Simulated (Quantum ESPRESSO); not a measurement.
# BN (P6_3mc): zone-centre phonons, part 3 of 3

Aim: the zone-centre modes of BN (P6_3mc).

Quantum ESPRESSO 7.5; DFT LDA, scalar-relativistic, plane waves, PseudoDojo norm-conserving pseudopotentials.

So far. Step 5 (Linear response at Γ): The acoustic modes at Γ come out as far as 2.8 cm⁻¹ from zero, where they should vanish, a small numerical error; the Born charges miss their sum rule by 8.0e-5 e, which is good. The relaxed cell has a = 2.524, c = 4.176 Å (conventional setting).

### 6. Modes with the sum rule (continued)

Degenerate modes summed, no LO-TO term. Infrared lines, with heights relative to the strongest:

```
position (cm⁻¹)  lines merged  IR intensity, relative
            478             2                     0.0
            984             2                     0.0
            986             1                     0.0
           1049             1                      55
           1082             2                     100
           1137             1                     0.0
```

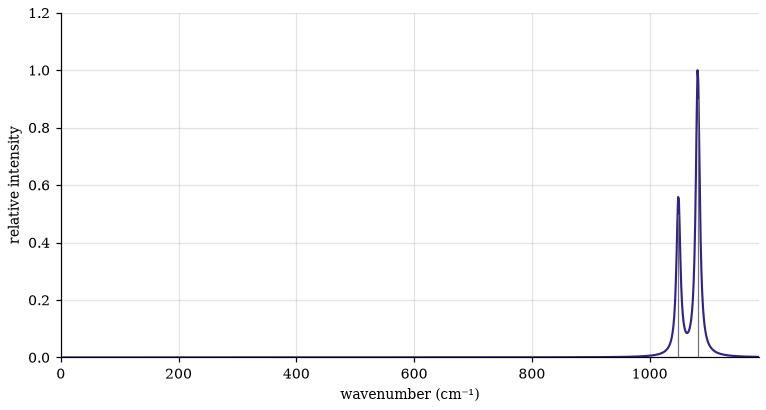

The infrared spectrum, broadened with Lorentzians of width 8 cm⁻¹; bars mark the lines.

Static dielectric tensor (ions relaxed, fixed cell):

```
6.44 0.00 0.00
0.00 6.44 0.00
0.00 0.00 6.94
```

The rule moves no optical mode by more than 0.1 cm⁻¹.

### 7. Modes along a direction of q (1 0 0)

A longitudinal polar mode sets up a macroscopic field that stiffens it; the term hangs on the direction from which q goes to zero.

dynmat.in

```
 &input
    fildyn='g.dyn',
    asr='crystal',
    fileig='dynmat.eig',
    q(1)=1.0,
    q(2)=0.0,
    q(3)=0.0,
 /
```

Command:

```console
> dynmat.x -in dynmat.in > dynmat.out
```

What it wrote:

```text
[banner, memory and clock lines left out]
Program DYNMAT v.7.5

     Reading Dynamical Matrix from file g.dyn
     ...Force constants read
     ...epsilon and Z* read
     Acoustic Sum Rule: || Z*(ASR) - Z*(orig)|| =    5.015852E-05
     Acoustic Sum Rule: ||dyn(ASR) - dyn(orig)||=    2.797290E-05

     Polarizability (A^3 units)
     multiply by 0.460232 for Clausius-Mossotti correction
         6.358555   -0.000000   -0.000000
         0.000000    6.358555    0.000000
         0.000000   -0.000000    6.633693

     IR activities are in (D/A)^2/amu units

# mode   [cm-1]    [THz]      IR
    1      0.00    0.0000    0.0000
    2      0.00    0.0000    0.0000
    3      0.00    0.0000    0.0000
    4    477.53   14.3161    0.0000
    5    477.53   14.3161    0.0000
    6    984.01   29.4998    0.0000
    7    984.01   29.4998    0.0000
    8    985.95   29.5581    0.0000
    9   1048.80   31.4422   27.5543
   10   1081.64   32.4267   24.9077
   11   1137.38   34.0977    0.0000
   12   1298.46   38.9268   24.9077

[end of the log left out, with the tail of the file of modes that dynmat.x writes under the same name]
```

Elapsed: 0.47 s, on 1 thread of Arm Neoverse V1, shared host.

Numbers from this step:

```
highest mode moved by the LO-TO term : 1298 cm⁻¹
```

Zone-centre frequencies as printed; negative means imaginary. Modes:

| mode | frequency (cm⁻¹) |
| --- | --- |
| 1 | 0 |
| 2 | 0 |
| 3 | 0 |
| 4 | 477.5 |
| 5 | 477.5 |
| 6 | 984 |
| 7 | 984 |
| 8 | 986 |
| 9 | 1049 |
| 10 | 1082 |
| 11 | 1137 |
| 12 | 1298 |

The field moves one mode, from 1082 to 1298 cm⁻¹; the others stay.

### 8. Modes along a direction of q (0 0 1)

dynmat.in

```
 &input
    fildyn='g.dyn',
    asr='crystal',
    fileig='dynmat.eig',
    q(1)=0.0,
    q(2)=0.0,
    q(3)=1.0,
 /
```

Command:

```console
> dynmat.x -in dynmat.in > dynmat.out
```

What it wrote:

```text
[banner, memory and clock lines left out]
Program DYNMAT v.7.5

     Reading Dynamical Matrix from file g.dyn
     ...Force constants read
     ...epsilon and Z* read
     Acoustic Sum Rule: || Z*(ASR) - Z*(orig)|| =    5.015852E-05
     Acoustic Sum Rule: ||dyn(ASR) - dyn(orig)||=    2.797290E-05

     Polarizability (A^3 units)
     multiply by 0.460232 for Clausius-Mossotti correction
         6.358555   -0.000000   -0.000000
         0.000000    6.358555    0.000000
         0.000000   -0.000000    6.633693

     IR activities are in (D/A)^2/amu units

# mode   [cm-1]    [THz]      IR
    1     -0.00   -0.0000    0.0000
    2     -0.00   -0.0000    0.0000
    3      0.00    0.0000    0.0000
    4    477.53   14.3161    0.0000
    5    477.53   14.3161    0.0000
    6    984.01   29.4998    0.0000
    7    984.01   29.4998    0.0000
    8    985.95   29.5581    0.0000
    9   1081.64   32.4267   24.9077
   10   1081.64   32.4267   24.9077
   11   1137.38   34.0977    0.0000
   12   1285.43   38.5361   27.5543

[end of the log left out, with the tail of the file of modes that dynmat.x writes under the same name]
```

It took 0.47 s on 1 thread.

Read from the output:

```yaml
highest_mode_moved_by_the_lo_to_term: 1285 cm⁻¹
```

Zone-centre frequencies as printed; negative means imaginary. Modes:

```csv
mode,frequency (cm⁻¹)
1,0
2,0
3,0
4,477.5
5,477.5
6,984
7,984
8,986
9,1082
10,1082
11,1137
12,1285
```

The field moves one mode, from 1049 to 1285 cm⁻¹; the others stay.

### 9. The LO-TO splitting (1 1 1)

dynmat.in

```
 &input
    fildyn='g.dyn',
    asr='crystal',
    fileig='dynmat.eig',
    q(1)=1.0,
    q(2)=1.0,
    q(3)=1.0,
 /
```

Command:

```console
> dynmat.x -in dynmat.in > dynmat.out
```

What it wrote:

```text
[banners, grids, parts of the stress and lines that vanish by symmetry left out]
[banner, memory and clock lines left out]
Program DYNMAT v.7.5

     Reading Dynamical Matrix from file g.dyn
     ...Force constants read
     ...epsilon and Z* read
     Acoustic Sum Rule: || Z*(ASR) - Z*(orig)|| =    5.015852E-05
     Acoustic Sum Rule: ||dyn(ASR) - dyn(orig)||=    2.797290E-05

     Polarizability (A^3 units)
     multiply by 0.460232 for Clausius-Mossotti correction
         6.358555   -0.000000   -0.000000
         0.000000    6.358555    0.000000
         0.000000   -0.000000    6.633693

     IR activities are in (D/A)^2/amu units

# mode   [cm-1]    [THz]      IR
    1      0.00    0.0000    0.0000
    2      0.00    0.0000    0.0000
[...]
11   1137.38   34.0977    0.0000
   12   1294.40   38.8053   25.6994

[end of the log left out, with the tail of the file of modes that dynmat.x writes under the same name]
```

Run time: 0.47 s. Hardware: 1 thread.

Read from the output:

* highest mode moved by the LO-TO term: 1294 cm⁻¹

Zone-centre frequencies as printed; negative means imaginary. Modes:

```csv
mode,frequency (cm⁻¹)
1,0
2,0
3,0
4,477.5
5,477.5
6,984
7,984
8,986
9,1060
10,1082
11,1137
12,1294
```

The field moves 2 modes; the highest of them now lies at 1294 cm⁻¹, where the highest that moved away lay at 1082.

### 10. What came out

* space group after relaxation: P6_3mc
* volume per atom: 5.76 Å³
* gap on the k-mesh: 4.99 eV
* highest optical zone-centre mode (no LO-TO term): 1137 cm⁻¹
* lowest optical zone-centre mode: 477.5 cm⁻¹
* highest mode moved by the LO-TO term: 1298 cm⁻¹
* mean high-frequency dielectric constant: 4.52
* largest Born charge in size (third of the trace): 1.85 e
* mean static dielectric constant: 6.61
* imaginary optical modes at the zone centre (no q mesh in this session): none

In words: At the LDA level the optical modes of BN (P6_3mc) at the zone centre (no LO-TO term) run from 478 to 1137 cm⁻¹. Along the directions run, the highest mode that the macroscopic field moves lies at 1298 cm⁻¹. Lattice motion raises the mean dielectric constant from 4.518 to 6.605. Of the 9 optical modes, 4 are Raman active alone, 2 are silent and 3 are both infrared and Raman active. These are harmonic frequencies at zero temperature: anharmonic shifts and linewidths and thermal expansion are left out. The structure comes from a database and need not be the phase that is stable at ambient conditions.

[Host names and launcher messages were left out of these logs when they were recorded.]

[Logs are printed without paths, hosts, clocks, repeated set-up lines and the standing remarks that a program may print on its own settings, such as how far it seeks lower states.]

[Hosts, paths, dates, database ids (printed as entryN), source tags and the programs' standing remarks are cut or masked in the printed files.]
